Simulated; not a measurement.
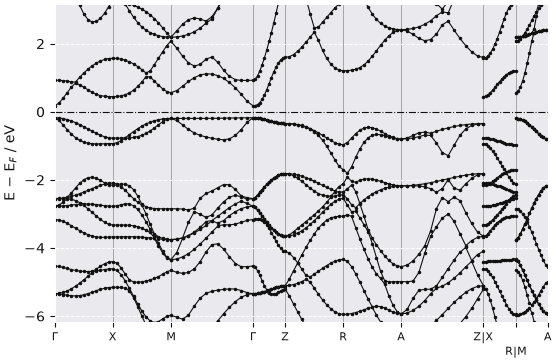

Band structure. Energies are counted from the Fermi level.

> Which Bravais lattice do the labels of the path belong to?

A primitive tetragonal lattice: the path Γ–X–M–Γ–Z–R–A–Z|X–R|M–A runs through the special points of its Brillouin zone.

System: GaBiO4, space group P4/mmm (No. 123), 6 atoms in the cell.

Space group P4/mmm (No. 123). a = 3.411 Å, b = 3.411 Å, c = 6.135 Å, α = 90.00°, β = 90.00°, γ = 90.00°
```
atom  site  symmetry       x       y       z
  Ga    1d     4/mmm  0.5000  0.5000  0.5000
  Bi    1a     4/mmm  0.0000  0.0000  0.0000
   O    2g       4mm  0.0000  0.0000  0.6218
   O    2h       4mm  0.5000  0.5000  0.1954
```

Level of theory: DFT PBE, scalar-relativistic, plane waves, PAW, no spin polarisation, 10×10×6 k mesh, 420 eV cutoff.

> Is there a gap? Give its size, its kind and where the band edges lie.

The material is gapped. The gap along this path is 0.35 eV and direct: both edges lie at Γ.

> How many bands meet at the valence-band top?

Two bands meet at the valence-band top at Γ: it is doubly degenerate (spin aside).

> What are the direct gaps at R, Γ and A?

The direct gaps are 2.17 eV at R, 0.35 eV at Γ and 3.21 eV at A.

The structure is an invented one, so it need not be a known or stable phase. Spin-orbit coupling is left out, which matters for Bi.

Timing: the PBE single point behind this (6 atoms in its input) took 2 min of wall time on one thread of Intel Xeon Platinum 8259CL (Skylake/Cascade Lake), with a peak memory of 0.63 GiB. The command was `dft run input.yaml --threads 1 --pin off --max-ram 2560MiB --backend cpu --events-out ev --progress --plain --runs-dir out`. The host was shared with other jobs. The program was a development build.
